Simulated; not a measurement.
# AlBH₂ (triplet): one geometry, many settings at angle Al2–B1–H3 = 142.1°

What do other methods and options give for AlBH₂ (triplet) at this geometry, and how long do they take?

The runs use an electronic-structure code, Gaussian basis; the settings change from run to run.

11 further runs of the same task are left out: 6 that didn't finish, 5 set aside as unsound or not needed.

### 1 What is computed

The geometry derives from a PBE0/def2-TZVP stationary point (not a proven minimum). One angle is set to the value named; bond lengths are kept.

4 atoms, charge 0, spin multiplicity 3.

Atoms are counted from 1 here; the program's logs count them from 0.

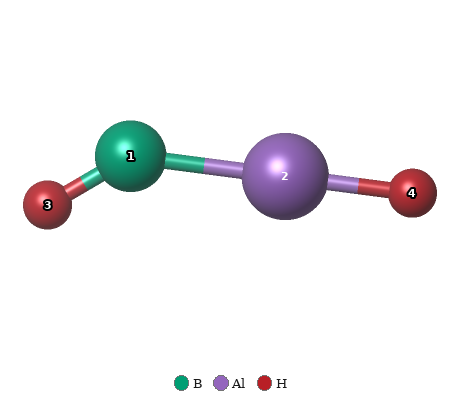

The geometry (boron teal, aluminium purple, hydrogen red); atoms are numbered from 1 in the order of the file.

### 2 HF/STO-3G

Contents of in.yaml:

```yaml
crystal:
  periodic: [false, false, false]
  atoms:
    - {symbol: B, position_ang: [-0.458479, 0.000000, 1.278641]}
    - {symbol: Al, position_ang: [0.161394, 0.000000, -0.526719]}
    - {symbol: H, position_ang: [-0.074280, 0.000000, 2.397608]}
    - {symbol: H, position_ang: [0.671493, 0.000000, -2.012364]}
basis:
  gaussian: {orbitals: STO-3G}
magnetization: {spin_polarized: false, initial_magnetization: 2}
hamiltonian: {xc: hf}
output: {orbitals: {seedname: orbitals}}
```

Started as:

```console
dft run in.yaml --threads 1 --pin off --events-out ev --progress --plain --max-ram 2393MiB
```

What it wrote:

```text
Functional definition: HF
  name "HF"
  cite "Fock, Z. Phys. 61, 126 (1930) doi:10.1007/BF01340294"
  parent pbe
  exchange = exact_x
  correlation = 0
179 factors; integrals over basis functions are off by at most 1.1e-4 eV
mean field evaluation 1: about -7191.7735 eV, gradient 1.5e1 eV
mean field evaluation 2: about -7191.7780 eV, gradient 1.5e1 eV
mean field evaluation 4: about -7193.2847 eV, gradient 3.4e0 eV
mean field evaluation 8: about -7193.3787 eV, gradient 3.5e-2 eV
mean field -7193.37870882 eV, -264.3517917021 hartree, gradient 3.4e-5 eV, S^2 2.000000; 0 other end points of the search recorded, 0 dependent functions left out
reference -7193.37870882 eV, -264.3517917021 hartree; 11, 9 occupied and 5, 7 virtual orbitals, 179 factors
Total energy: -7193.37870882 eV, -264.3517917021 hartree
```

It took 0.09 s on 1 thread of Intel Xeon Platinum 8488C, shared host.

### 3 BCCD(T) on UHF/cc-pVDZ

in.yaml: that of step 2 with these lines changed.

```diff
@@ -8,5 +8,4 @@
 basis:
-  gaussian: {orbitals: STO-3G}
-magnetization: {spin_polarized: false, initial_magnetization: 2}
-hamiltonian: {xc: hf}
-output: {orbitals: {seedname: orbitals}}
+  gaussian: {orbitals: cc-pVDZ}
+magnetization: {spin_polarized: true, initial_magnetization: 2}
+correlation: {method: bccd_t, electrons: outside_noble_gas}
```

The command is unchanged.

What it wrote:

```text
Functional definition: HF
  name "HF"
  cite "Fock, Z. Phys. 61, 126 (1930) doi:10.1007/BF01340294"
  parent pbe
  exchange = exact_x
  correlation = 0
401 factors; integrals over basis functions are off by at most 9.1e-4 eV
mean field evaluation 1: about -7281.8334 eV, gradient 9.3e0 eV
mean field evaluation 2: about -7281.8796 eV, gradient 9.3e0 eV
mean field evaluation 4: about -7282.9903 eV, gradient 1.2e0 eV
mean field evaluation 8: about -7283.0215 eV, gradient 9.5e-2 eV
mean field evaluation 16: about -7283.0223 eV, gradient 2.2e-6 eV
mean field evaluation 32: about -7280.7229 eV, gradient 9.7e-1 eV
mean field evaluation 64: about -7280.0583 eV, gradient 2.1e-3 eV
mean field evaluation 96: about -7278.8999 eV, gradient 8.3e0 eV
mean field -7283.02233123 eV, -267.6461340628 hartree, gradient 2.2e-6 eV, S^2 2.021417; 2 other end points of the search recorded, 0 dependent functions left out
determinant -7283.02233123 eV, -267.6461340628 hartree, with singles and doubles -7287.04954169 eV, -267.7941313176 hartree
determinant -7280.76193698 eV, -267.5630661062 hartree, with singles and doubles -7284.51441267 eV, -267.7009670444 hartree
determinant -7280.05827245 eV, -267.5372069117 hartree, with singles and doubles -7283.84922690 eV, -267.6765219181 hartree
6 core orbitals not correlated: weight in the atoms' cores, before any rotation towards them, 1.000 or more for the frozen orbitals, at most 0.000 for the correlated occupied ones
reference -7283.02233123 eV, -267.6461340628 hartree; 5, 3 occupied and 31, 33 virtual orbitals, 401 factors
second order -3.19158400 eV of doubles, -0.00000000 eV of singles
cycle   1  -4.02116998 eV  change    6.0e-3 eV  update   5.5e-3
cycle   2  -4.02040420 eV  change    7.7e-4 eV  update   2.0e-3
cycle   3  -4.01987492 eV  change    5.3e-4 eV  update   1.4e-3
cycle   4  -4.02000217 eV  change   -1.3e-4 eV  update   7.4e-4
cycle   5  -4.02010644 eV  change   -1.0e-4 eV  update   3.4e-4
cycle   6  -4.02006258 eV  change    4.4e-5 eV  update   1.1e-4
cycle   7  -4.02007070 eV  change   -8.1e-6 eV  update   4.3e-5
cycle   8  -4.02007668 eV  change   -6.0e-6 eV  update   2.0e-5
cycle   9  -4.02007354 eV  change    3.1e-6 eV  update   9.0e-6
perturbative correction -0.13573672 eV, -0.0049882325 hartree
Total energy: -7287.17814149 eV, -267.7988572729 hartree
```

Run time: 1.4 s. Hardware: 1 thread of Intel Xeon Platinum 8488C, shared host.

From the report: ⟨S²⟩ of the determinant 2.021 (pure triplet: 2.00); correlation -4.1558 eV; largest double amplitude 0.07.

### 4 BCCD(T) on ROHF/cc-pVDZ

in.yaml: that of step 3 with these lines changed.

```diff
@@ -8,4 +8,5 @@
 basis:
-  gaussian: {orbitals: cc-pVDZ}
-magnetization: {spin_polarized: true, initial_magnetization: 2}
+  gaussian: {orbitals: cc-pVDZ, fitting: {mean_field: def2-universal-jkfit}, point_charges: [{charge: 0.50, position_ang: [4.917, -0.942, -0.252]}]}
+magnetization: {spin_polarized: false, initial_magnetization: 2}
 correlation: {method: bccd_t, electrons: outside_noble_gas}
+output: {forces: true}
```

The command is unchanged.

What it wrote:

```text
Functional definition: HF
  name "HF"
  cite "Fock, Z. Phys. 61, 126 (1930) doi:10.1007/BF01340294"
  parent pbe
  exchange = exact_x
  correlation = 0
239 factors; integrals over basis functions are off by at most 3.7e-1 eV
mean field evaluation 1: about -7281.9494 eV, gradient 1.1e1 eV
mean field evaluation 2: about -7282.7442 eV, gradient 3.7e0 eV
mean field evaluation 4: about -7282.8473 eV, gradient 2.6e-1 eV
mean field evaluation 8: about -7282.8498 eV, gradient 3.6e-6 eV
mean field evaluation 16: about -7282.8491 eV, gradient 9.8e-2 eV
mean field evaluation 32: about -7280.9055 eV, gradient 2.3e0 eV
mean field -7282.84976901 eV, -267.6397925181 hartree, gradient 3.6e-6 eV, S^2 2.000000; 4 other end points of the search recorded, 0 dependent functions left out
mean field evaluation 64: about -7282.9486 eV, gradient 1.2e0 eV
determinant -7282.84976901 eV, -267.6397925181 hartree, with singles and doubles -7287.00861475 eV, -267.7926272803 hartree
determinant -7280.67343366 eV, -267.5598136693 hartree, with singles and doubles -7284.56169698 eV, -267.7027047108 hartree
determinant -7279.68305721 eV, -267.5234180061 hartree, with singles and doubles -7283.89435857 eV, -267.6781804765 hartree
6 core orbitals not correlated: weight in the atoms' cores, before any rotation towards them, 1.000 or more for the frozen orbitals, at most 0.000 for the correlated occupied ones
reference -7282.84976901 eV, -267.6397925181 hartree; 5, 3 occupied and 31, 33 virtual orbitals, 239 factors
second order -3.27831491 eV of doubles, -0.06252984 eV of singles
cycle   1  -4.15646700 eV  change    2.4e-3 eV  update   5.2e-3
cycle   2  -4.15555151 eV  change    9.2e-4 eV  update   2.0e-3
cycle   3  -4.15470065 eV  change    8.5e-4 eV  update   1.3e-3
cycle   4  -4.15463302 eV  change    6.8e-5 eV  update   6.8e-4
cycle   5  -4.15470211 eV  change   -6.9e-5 eV  update   3.4e-4
cycle   6  -4.15469386 eV  change    8.2e-6 eV  update   1.3e-4
cycle   7  -4.15472467 eV  change   -3.1e-5 eV  update   4.8e-5
cycle   8  -4.15473456 eV  change   -9.9e-6 eV  update   1.9e-5
cycle   9  -4.15473339 eV  change    1.2e-6 eV  update   7.9e-6
cycle  10  -4.15473266 eV  change    7.3e-7 eV  update   3.2e-6
cycle  11  -4.15473268 eV  change   -1.8e-8 eV  update   1.4e-6
cycle  12  -4.15473260 eV  change    7.4e-8 eV  update   5.8e-7
perturbative correction -0.13827576 eV, -0.0050815404 hartree
the calculation of the forces begins
Total energy: -7287.14277737 eV, -267.7975576656 hartree
Atom 0 at    -0.458479     0.000000     1.278641 Å, force     0.150708    -0.018984     0.348119 eV/Å
Atom 1 at     0.161394     0.000000    -0.526719 Å, force     0.221463     0.024958    -0.806560 eV/Å
Atom 2 at    -0.074280     0.000000     2.397608 Å, force    -0.285484     0.004316     0.658373 eV/Å
Atom 3 at     0.671493     0.000000    -2.012364 Å, force    -0.097134    -0.006676    -0.213440 eV/Å
Dipole moment:    -0.029918     0.022300    -0.303475 e Å
```

Wall time 2.1 s (1 thread of Intel Xeon Platinum 8488C, shared host).

From the report: correlation -4.2930 eV; largest double amplitude 0.08.

### 5 CCSD on ROHF/def2-SVP

Contents of in.yaml:

```yaml
crystal:
  periodic: [false, false, false]
  atoms:
    - {symbol: B, position_ang: [-0.458479, 0.000000, 1.278641]}
    - {symbol: Al, position_ang: [0.161394, 0.000000, -0.526719]}
    - {symbol: H, position_ang: [-0.074280, 0.000000, 2.397608]}
    - {symbol: H, position_ang: [0.671493, 0.000000, -2.012364]}
basis:
  gaussian: {orbitals: def2-SVP, point_charges: [{charge: -1.00, position_ang: [4.855, 0.266, 0.571]}]}
magnetization: {spin_polarized: false, initial_magnetization: 2}
correlation: {method: ccsd, electrons: all}
```

The command is unchanged.

What it wrote:

```text
Functional definition: HF
  name "HF"
  cite "Fock, Z. Phys. 61, 126 (1930) doi:10.1007/BF01340294"
  parent pbe
  exchange = exact_x
  correlation = 0
406 factors; integrals over basis functions are off by at most 1.2e-3 eV
mean field evaluation 1: about -7279.2966 eV, gradient 1.2e1 eV
mean field evaluation 2: about -7279.3139 eV, gradient 1.2e1 eV
mean field evaluation 4: about -7280.3182 eV, gradient 2.1e0 eV
mean field evaluation 8: about -7280.3520 eV, gradient 1.9e-2 eV
mean field evaluation 16: about -7280.2969 eV, gradient 2.1e0 eV
mean field evaluation 32: about -7278.3936 eV, gradient 2.2e0 eV
mean field evaluation 64: about -7277.3462 eV, gradient 3.1e-2 eV
mean field -7280.35199448 eV, -267.5480009973 hartree, gradient 1.9e-6 eV, S^2 2.000000; 1 other end points of the search recorded, 0 dependent functions left out
mean field evaluation 96: about -7280.4725 eV, gradient 1.8e-4 eV
determinant -7280.35199448 eV, -267.5480009973 hartree, with singles and doubles -7284.68914587 eV, -267.7073883712 hartree
determinant -7278.18710424 eV, -267.4684427486 hartree, with singles and doubles -7282.20751239 eV, -267.6161900227 hartree
reference -7280.35199448 eV, -267.5480009973 hartree; 11, 9 occupied and 31, 33 virtual orbitals, 406 factors
second order -3.50069501 eV of doubles, -0.06094225 eV of singles
cycle   1  -4.33728197 eV  change   -1.3e-4 eV  update   1.1e-3
cycle   2  -4.33751151 eV  change   -2.3e-4 eV  update   7.6e-4
cycle   3  -4.33754440 eV  change   -3.3e-5 eV  update   4.2e-4
cycle   4  -4.33742373 eV  change    1.2e-4 eV  update   1.4e-4
cycle   5  -4.33755383 eV  change   -1.3e-4 eV  update   3.7e-5
cycle   6  -4.33760867 eV  change   -5.5e-5 eV  update   1.3e-5
cycle   7  -4.33761077 eV  change   -2.1e-6 eV  update   4.2e-6
Total energy: -7284.68960525 eV, -267.7074052531 hartree
```

Wall time 2 s (1 thread of Intel Xeon Platinum 8488C, shared host).

From the report: correlation -4.3376 eV; T1 0.017; largest double amplitude 0.05.

### 6 BCCD/cc-pVDZ

Contents of in.yaml:

```yaml
crystal:
  periodic: [false, false, false]
  atoms:
    - {symbol: B, position_ang: [-0.458479, 0.000000, 1.278641]}
    - {symbol: Al, position_ang: [0.161394, 0.000000, -0.526719]}
    - {symbol: H, position_ang: [-0.074280, 0.000000, 2.397608]}
    - {symbol: H, position_ang: [0.671493, 0.000000, -2.012364]}
basis:
  gaussian: {orbitals: cc-pVDZ}
magnetization: {spin_polarized: true, initial_magnetization: 2}
hamiltonian: {xc: {name: B3LYP}}
correlation: {method: bccd, electrons: outside_noble_gas, diis_vectors: 2}
scf: {omitted_lower_state_checks: [cluster_reference]}
output: {forces: true}
```

Same command.

What it wrote:

```text
Functional definition: B3LYP
  name "B3LYP"
  cite "Stephens, Devlin, Chabalowski & Frisch, J. Phys. Chem. 98, 11623 (1994) doi:10.1021/j100096a001"
  cite "Becke, Phys. Rev. A 38, 3098 (1988) doi:10.1103/PhysRevA.38.3098"
  cite "Lee, Yang & Parr, Phys. Rev. B 37, 785 (1988) doi:10.1103/PhysRevB.37.785"
  cite "Vosko, Wilk & Nusair, Can. J. Phys. 58, 1200 (1980) doi:10.1139/p80-159"
  parameter a0 = 0.2
  parameter ax = 0.72
  parameter ac = 0.81
  exchange = (1 - a0 - ax)*slater_x + ax*b88_x + a0*exact_x
  correlation = (1 - ac)*vwn_rpa_c + ac*lyp_c
these checks for a lower state are left out or cut short: cluster_reference
401 factors; integrals over basis functions are off by at most 9.1e-4 eV
mean field evaluation 1: about -7299.5731 eV, gradient 1.8e1 eV
mean field evaluation 2: about -7299.6352 eV, gradient 1.8e1 eV
mean field evaluation 4: about -7302.3986 eV, gradient 3.0e0 eV
mean field evaluation 8: about -7302.5176 eV, gradient 1.4e-1 eV
mean field evaluation 16: about -7302.5180 eV, gradient 1.7e-4 eV
mean field evaluation 32: about -7300.5698 eV, gradient 5.0e0 eV
mean field -7302.51796006 eV, -268.3625852078 hartree, gradient 3.0e-6 eV, S^2 2.005629; 1 other end points of the search recorded, 0 dependent functions left out
6 core orbitals not correlated: weight in the atoms' cores, before any rotation towards them, 1.000 or more for the frozen orbitals, at most 0.000 for the correlated occupied ones
reference -7282.72743052 eV, -267.6352966616 hartree; 5, 3 occupied and 31, 33 virtual orbitals, 401 factors
second order -3.41429254 eV of doubles, -0.15334664 eV of singles
cycle   1  -4.06552087 eV  change   -5.0e-1 eV  update   5.6e-2
cycle   2  -4.23531379 eV  change   -1.7e-1 eV  update   1.9e-2
cycle   3  -4.25253783 eV  change   -1.7e-2 eV  update   6.3e-3
cycle   4  -4.25554501 eV  change   -3.0e-3 eV  update   2.8e-3
cycle   5  -4.25560262 eV  change   -5.8e-5 eV  update   1.5e-3
cycle   6  -4.25482422 eV  change    7.8e-4 eV  update   7.1e-4
cycle   7  -4.25427454 eV  change    5.5e-4 eV  update   4.2e-4
cycle   8  -4.25415851 eV  change    1.2e-4 eV  update   2.2e-4
cycle   9  -4.25410705 eV  change    5.1e-5 eV  update   1.3e-4
cycle  10  -4.25409481 eV  change    1.2e-5 eV  update   7.1e-5
cycle  11  -4.25408812 eV  change    6.7e-6 eV  update   3.9e-5
cycle  12  -4.25408616 eV  change    2.0e-6 eV  update   2.4e-5
cycle  13  -4.25408195 eV  change    4.2e-6 eV  update   1.4e-5
cycle  14  -4.25408113 eV  change    8.1e-7 eV  update   8.8e-6
cycle  15  -4.25408013 eV  change    1.0e-6 eV  update   6.1e-6
cycle  16  -4.25408037 eV  change   -2.3e-7 eV  update   3.9e-6
cycle  17  -4.25408057 eV  change   -2.0e-7 eV  update   2.4e-6
cycle  18  -4.25408095 eV  change   -3.8e-7 eV  update   1.6e-6
cycle  19  -4.25408103 eV  change   -8.9e-8 eV  update   9.7e-7
the calculation of the forces begins
Total energy: -7286.98151155 eV, -267.7916312561 hartree
Atom 0 at    -0.458479     0.000000     1.278641 Å, force     0.061952    -0.000000     0.248619 eV/Å
Atom 1 at     0.161394     0.000000    -0.526719 Å, force     0.349970    -0.000000    -0.689756 eV/Å
Atom 2 at    -0.074280     0.000000     2.397608 Å, force    -0.253114     0.000000     0.621263 eV/Å
Atom 3 at     0.671493     0.000000    -2.012364 Å, force    -0.158808    -0.000000    -0.180126 eV/Å
Dipole moment:     0.102974     0.000000    -0.384679 e Å
Checks for a lower state left out: cluster_reference
```

It took 3.5 s on 1 thread of Intel Xeon Platinum 8488C, shared host.

From the report: ⟨S²⟩ of the determinant 2.006 (pure triplet: 2.00); correlation -4.2541 eV; largest double amplitude 0.07.

### 7 CISD/6-31G

Contents of in.yaml:

```yaml
crystal:
  periodic: [false, false, false]
  atoms:
    - {symbol: B, position_ang: [-0.458479, 0.000000, 1.278641]}
    - {symbol: Al, position_ang: [0.161394, 0.000000, -0.526719]}
    - {symbol: H, position_ang: [-0.074280, 0.000000, 2.397608]}
    - {symbol: H, position_ang: [0.671493, 0.000000, -2.012364]}
basis:
  gaussian: {orbitals: 6-31G}
magnetization: {spin_polarized: false, initial_magnetization: 2}
correlation: {active_space: {ras: {orbitals: [9, 2, 15], electrons: 20, max_holes: 2, max_particles: 2}, fixed_orbitals: true}}
output: {forces: true}
```

Launched as before.

What it wrote:

```text
Functional definition: HF
  name "HF"
  cite "Fock, Z. Phys. 61, 126 (1930) doi:10.1007/BF01340294"
  parent pbe
  exchange = exact_x
  correlation = 0
328 factors; integrals over basis functions are off by at most 2.4e-4 eV
mean field evaluation 1: about -7280.9933 eV, gradient 9.7e0 eV
mean field evaluation 2: about -7280.9958 eV, gradient 9.7e0 eV
mean field evaluation 4: about -7281.7324 eV, gradient 1.5e0 eV
mean field evaluation 8: about -7281.7571 eV, gradient 5.2e-2 eV
mean field evaluation 16: about -7281.7220 eV, gradient 6.4e-1 eV
mean field -7281.75709246 eV, -267.5996373958 hartree, gradient 2.2e-6 eV, S^2 2.000000; 4 other end points of the search recorded, 0 dependent functions left out
reference -7281.75709246 eV, -267.5996373958 hartree; 11, 9 occupied and 15, 17 virtual orbitals, 328 factors
state -7284.45112779 eV, -267.6986413678 hartree
the calculation of the forces begins
mean field evaluation 32: about -7281.7571 eV, gradient 2.2e-6 eV
Total energy: -7284.45112779 eV, -267.6986413678 hartree
Atom 0 at    -0.458479     0.000000     1.278641 Å, force     0.024790     0.000000     0.657671 eV/Å
Atom 1 at     0.161394     0.000000    -0.526719 Å, force     0.318303     0.000000    -0.596242 eV/Å
Atom 2 at    -0.074280     0.000000     2.397608 Å, force    -0.298699    -0.000000     0.434152 eV/Å
Atom 3 at     0.671493     0.000000    -2.012364 Å, force    -0.044394     0.000000    -0.495581 eV/Å
Dipole moment:     0.072040     0.000000    -0.300759 e Å
```

Wall time 6.5 s (1 thread of Intel Xeon Platinum 8488C, shared host).

From the report: 81,738 determinants.

### 8 All runs side by side

Where basis and cores are those of an earlier UCCSDT(Q)/cc-pVDZ run (-7287.2225 eV), and the state is the same kind, the miss against it is given.

```
                                          level         correlated  functions  energy (eV)  from UCCSDT(Q) (meV)    time
                                      HF/STO-3G                            16   -7193.3787                        0.09 s
                         BCCD(T) on UHF/cc-pVDZ  outside noble gas         42   -7287.1781                  44.3   1.4 s
BCCD(T) on ROHF/cc-pVDZ (beside a point charge)  outside noble gas         42   -7287.1428                         2.1 s
  CCSD on ROHF/def2-SVP (beside a point charge)                all         42   -7284.6896                           2 s
               BCCD/cc-pVDZ (on B3LYP orbitals)  outside noble gas         42   -7286.9815                 241.0   3.5 s
                                     CISD/6-31G                all         26   -7284.4511                         6.5 s
```

### 9 Results

```
quantity              value
    runs                  6
quickest  HF/STO-3G, 0.09 s
 slowest  CISD/6-31G, 6.5 s
```

What this shows: Total energies in different bases, with other cores or another treatment of relativity can't be set against each other. CISD/6-31G took 73 times as long as HF/STO-3G; the jobs differ in more than the method. Among the correlated runs with a miss given, it spans +44 to +241 meV. Cores frozen from Kohn-Sham orbitals shift the total energy.
